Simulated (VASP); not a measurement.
# CdF₂: electron bands, by element

CdF₂ in the cubic space group Fm3̄m, a = 5.388 Å. Computed with SCAN in VASP (5 × 5 × 5 k-points). The size of the dots shows how much of each state lies on each element, as shares of the weight projected on atoms.

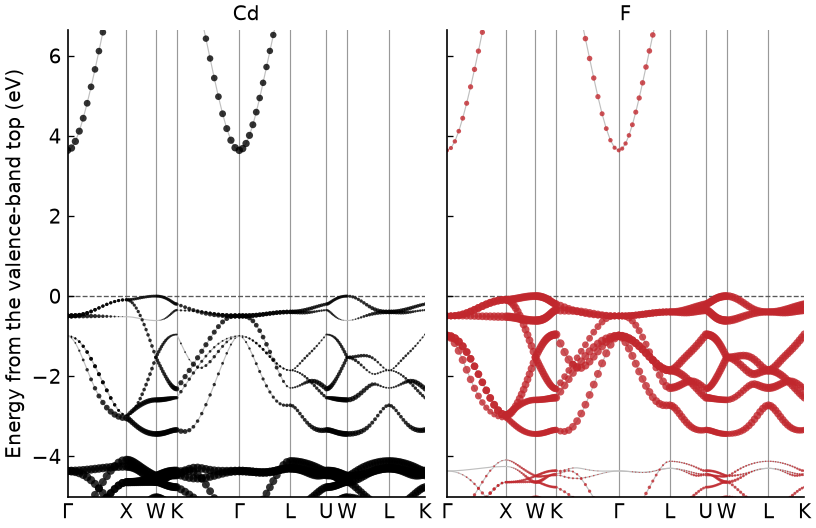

At the valence-band top, at W, 87 % of the weight lies on F and 13 % on Cd. At the conduction-band bottom, at Γ, 77 % of the weight lies on Cd and 23 % on F. On the lines shown, the highest filled state is at W, the lowest empty one at Γ. The gap between them is 3.64 eV and indirect; the smallest vertical gap is 4.13 eV, at Γ. Spin–orbit coupling isn't included.

The run (VASP, SCF and bands, SCAN, CdF2, 3 atoms, k-mesh 5×5×5, cutoff 520 eV) took 2.5 min on 4 MPI ranks of AMD EPYC 7R43 (Zen 3), shared host.
